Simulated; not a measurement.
# Relaxation around Ga on the Zn site in ZnS

Ga on the Zn site in ZnS, a crystal with space group F4̄3m: neutral, in a supercell of 54 atoms whose total spin moment was set to 1 μB. The atoms were relaxed with r²SCAN.

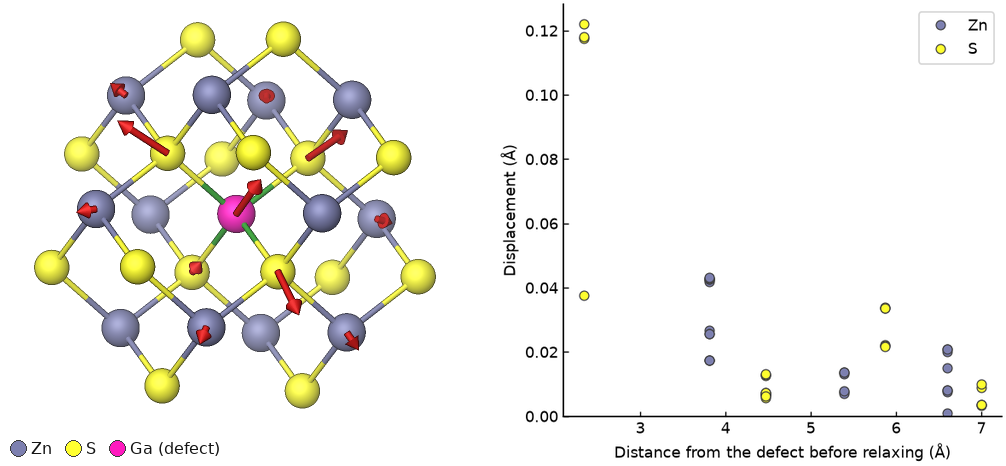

Left: the surroundings of the defect before relaxing, with arrows 12 times as long as the displacements. Right: how far each other atom moves.

The nearest neighbours of the Ga atom are four S. Their distance from it grows from 2.33 to 2.42 Å on average. Ga itself leaves the site's centre by 0.11 Å. The largest displacement of another atom is 0.12 Å; beyond 5.7 Å, half the shortest distance between a defect and its periodic image, no atom moves by more than 0.04 Å.

The run (relaxation of atoms, r2SCAN, spin-polarised, Zn26GaS27, 54 atoms, k-mesh 1×1×1, cutoff 500 eV) took 6.5 min on 4 threads of Arm Neoverse V2, shared host.
